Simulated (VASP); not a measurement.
# ScAl3: electronic free energy of the static lattice less the lowest against volume, fitted and tested on a withheld row

System: ScAl3, 1 Sc and 3 Al in the cell, space group Pm-3m. From the study “ScAl3 with PBEsol + D3(BJ): from relaxation to properties”.

Method: PBEsol with D3(BJ); plane waves and PAW (Sc_sv, Al) (VASP 6.6.1). Settings shared by all rows: PAW datasets (Sc_sv, Al), PAW release PBE 64, 5×5×5 k-mesh, ENCUT 400 eV, ISMEAR 1, SIGMA 0.2 eV. The k-sampling is coarse for a metal, so the Fermi level, pressures and the shape of the cell carry errors. No search among competing phases was made, and a listed structure need not be the one stable at ambient conditions. All values are for a static lattice at zero temperature.

Each row is one run; the cell is scaled evenly and the fractional positions agree within 0.0002.

Computed values, one withheld:

```tsv
volume (Å³/atom)	electronic free energy of the static lattice less the lowest (meV/atom)
15.257	20.71
15.582	?
15.906	2.23
16.231	0.00
16.556	1.86
16.88	7.40
17.205	16.31
```

What electronic free energy of the static lattice less the lowest should the row at volume = 15.582 Å³/atom hold? Fit a suitable law to the other rows.

**Law.** Energy against volume follows the Birch–Murnaghan form, which is a polynomial in the Eulerian strain: third order, a cubic in t = (V/16.231)^(−2/3) − 1. In symbols, E = c0 + c1 t + c2 t² + c3 t³, with electronic free energy of the static lattice less the lowest in meV/atom.

**Fit.** Least squares on 6 rows gives c0 = -0.0014023, c1 = 8.8109, c2 = 11464.6 and c3 = 20.8792.

```tsv
volume (Å³/atom)	t	computed	fit	computed − fit
15.257	0.042119	20.71	20.710	0.000
15.906	0.013576	2.23	2.231	-0.001
16.231	0	0.00	-0.001	0.001
16.556	-0.01313	1.86	1.859	0.001
16.88	-0.025799	7.40	7.402	-0.002
17.205	-0.038106	16.31	16.309	0.001
```

The slope vanishes at t = -3.84e-4, so the minimum lies at V = 16.231 × (1 + t)^(−3/2) = 16.24 Å³/atom. There B = V d²E/dV² = (4/9)(1 + t)² (d²E/dt²) / V = 100 GPa.

**Prediction.** At volume = 15.582 Å³/atom, t = 0.027578, so the law predicts 8.961 meV/atom. The computed value is 8.98 meV/atom, 0.019 above the prediction. The row lies between fitted rows, so this is an interpolation. The miss is 17 times the rms residual of the fit, 0.001.

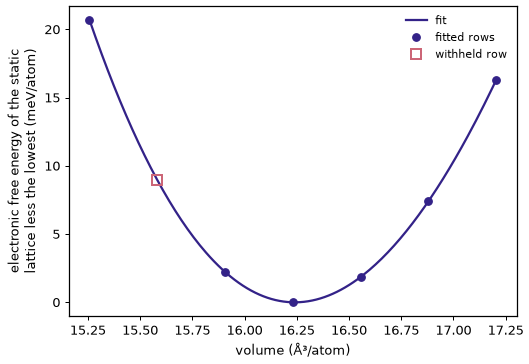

The rows, the fitted law and the withheld row.

Wall times in the study that this comes from, which may hold more runs than are used here (VASP, SCF, PBEsol+D3(BJ), ScAl3, 4 atoms, k-mesh 5×5×5, cutoff 400 eV): 7 runs, 5.6 to 6 s each, on 4 MPI ranks of Intel Xeon Platinum 8559C (Emerald Rapids), shared host.

[Lines on the potential files, build, host, timing and source positions are cut from VASP's logs without a mark.]

[Logs are printed without paths, hosts, clocks, repeated set-up lines and the standing remarks that a program may print on its own settings, such as how far it seeks lower states.]

[Hosts, paths, dates, database ids (printed as entryN), source tags and the programs' standing remarks are cut or masked in the printed files.]

[A measured line is paired with the nearest computed mode of its activity, which favours agreement.]

[In band tables of VASP the shares of atoms and orbitals are scaled to a sum of 1 inside the atoms' spheres.]
